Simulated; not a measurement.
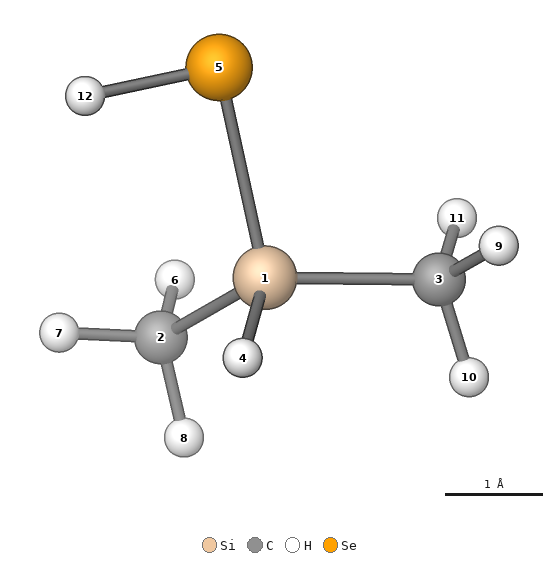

The structure (ball-and-stick view, seen at a tilt; atoms are numbered from 1 in the order of the input). Bond lengths as drawn: C–H 1.09 Å, C–Si 1.87 Å, H–Se 1.47 Å, H–Si 1.49 Å and Se–Si 2.29 Å.

# Single-point calculation of C2H8SeSi

System: C2H8SeSi.
Method: RKS PBE-D4/def2-TZVPP.

The geometry comes from this level: PBE0-D4/def2-TZVP.

**Input file**
```yaml
crystal:
  periodic: [false, false, false]
  atoms:
    - {symbol: Si, position_ang: [0.019818, -0.314744, 0.070915]}
    - {symbol: C, position_ang: [-1.123199, -1.790074, 0.056375]}
    - {symbol: C, position_ang: [-0.452473, 0.949864, -1.218034]}
    - {symbol: H, position_ang: [1.418604, -0.775982, -0.147540]}
    - {symbol: Se, position_ang: [-0.086885, 0.791730, 2.076539]}
    - {symbol: H, position_ang: [-2.156728, -1.478700, 0.223295]}
    - {symbol: H, position_ang: [-0.853375, -2.503513, 0.838058]}
    - {symbol: H, position_ang: [-1.066059, -2.305684, -0.906974]}
    - {symbol: H, position_ang: [0.233225, 1.799435, -1.207984]}
    - {symbol: H, position_ang: [-0.422342, 0.500332, -2.214196]}
    - {symbol: H, position_ang: [-1.464850, 1.322787, -1.044962]}
    - {symbol: H, position_ang: [0.367566, -0.375172, 2.843906]}
basis:
  gaussian: {orbitals: def2-TZVPP}
hamiltonian: {xc: pbe, dispersion: d4}
```

Hardware: 8 threads of Intel Xeon, 31 GiB of memory available, shared host.

Command:
```bash
dft run in.yaml --threads 8 --pin off --events-out ev --progress --plain --max-ram 19148MiB
```

**Log**
```
Functional definition: PBE
  name "PBE"
  cite "Perdew, Burke & Ernzerhof, Phys. Rev. Lett. 77, 3865 (1996) doi:10.1103/PhysRevLett.77.3865"
  parent pbe
  parameter kappa = 0.804
  parameter beta = 0.06672455060314922
  exchange = pbe_x(kappa = kappa, mu = beta*pi^2/3)
  correlation = pbe_c(beta = beta)
1507 factors; their error is unknown
mean field evaluation 1: about -75401.2384 eV, gradient 8.4e1 eV
mean field evaluation 2: about -75376.4729 eV, gradient 1.2e2 eV
mean field evaluation 4: about -75416.9903 eV, gradient 1.0e1 eV
mean field evaluation 8: about -75417.2479 eV, gradient 2.1e-1 eV
mean field evaluation 16: about -75417.1901 eV, gradient 2.6e-4 eV
mean field -75417.19007913 eV, -2771.5306158007 hartree, gradient 4.2e-5 eV, S^2 0.000000; 0 other end points of the search recorded, 0 dependent functions left out
reference -75417.19012428 eV, -2771.5306174599 hartree; 34, 34 occupied and 230, 230 virtual orbitals, 1507 factors
Total energy: -75417.46132755 eV, -2771.5405839963 hartree
```

**Key numbers**

```tsv
quantity	value
outcome	converged
total energy	−75417.4613 eV
mean-field energy	−75417.1901 eV
dispersion energy	−0.2712 eV
SCF solution under orbital rotations	stable
wall time	0.75 s (CPU time 4.4 s)
peak memory	0.66 GiB
```
